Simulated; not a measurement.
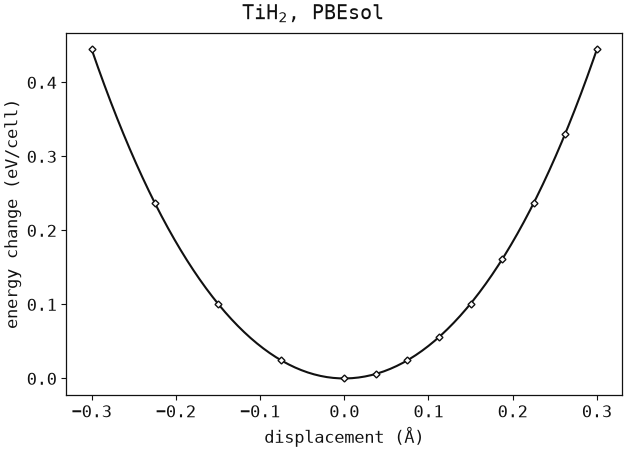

Plotted: energy change against displacement for TiH₂, space group I4/mmm (No. 139).

Starting cell:
```yaml
crystal:
  lattice:
    - [-1.59650, 1.59650, 2.13350]
    - [1.59650, -1.59650, 2.13350]
    - [1.59650, 1.59650, -2.13350]
  atoms:
    - { symbol: Ti, position: [0.00000, 0.00000, 0.00000] }
    - { symbol: H, position: [0.75000, 0.25000, 0.50000] }
    - { symbol: H, position: [0.25000, 0.75000, 0.50000] }
```

How it was computed, with an electronic-structure code: all atoms of one element of a crystal moved along a line, all else fixed, by plane-wave density functional theory with PAW datasets, free energies less that of the undisturbed cell, pressure positive in compression; scalar-relativistic. Level: PBEsol, no spin polarisation.

- wave cutoff: 420 eV
- k mesh: 20×20×20
- occupations: Gaussian
- smearing width: 0.15 eV
- k shift: (0, 0, 0) (mesh steps)
- start: as given
- moved element: H
- direction: (0, −0.8315, −0.5556) (Cartesian unit vector)

The points at displacement −0.225, −0.075, 0.15 and 0.3 follow from computed ones by symmetry.

From this curve and the settings, what does the calculation give for the force along the direction (sum over moved atoms) and pressure at the same points?

The force along the direction (sum over moved atoms) falls from 3.31 eV/Å at displacement −0.3000 Å to −3.31 eV/Å at 0.3000 Å, and changes sign near 0.000 Å. The pressure goes from 0.752 GPa at displacement −0.3000 Å to 0.752 GPa at 0.3000 Å, not monotonically, with a low of −5.490 GPa at 0.0000 Å, and changes sign near −0.280 Å and 0.281 Å.

```
displacement (Å)  force along the direction (sum over moved atoms) (eV/Å)  pressure (GPa)
         -0.3000                                                     3.31           0.752
         -0.2250                                                     2.26          -2.030
         -0.1500                                                     1.39          -3.967
         -0.0750                                                     0.66          -5.110
          0.0000                                                     0.00          -5.490
          0.0375                                                    -0.33          -5.395
          0.0750                                                    -0.66          -5.110
          0.1125                                                    -1.01          -4.636
          0.1500                                                    -1.39          -3.967
          0.1875                                                    -1.81          -3.101
          0.2250                                                    -2.26          -2.030
          0.2625                                                    -2.76          -0.749
          0.3000                                                    -3.31           0.752
```

Caveats: reference crystal is not relaxed.

Time and hardware: 9 of the runs behind this (PBEsol single point; inputs of 3 atoms) took 14 to 72 s of wall time each (median 48 s), on one thread of Arm Neoverse V1. Launch command: `dft run input.yaml --threads 1 --pin off --max-ram 2560MiB --backend cpu --events-out ev --progress --plain --runs-dir out`. The hosts were shared, and the program was a development build.
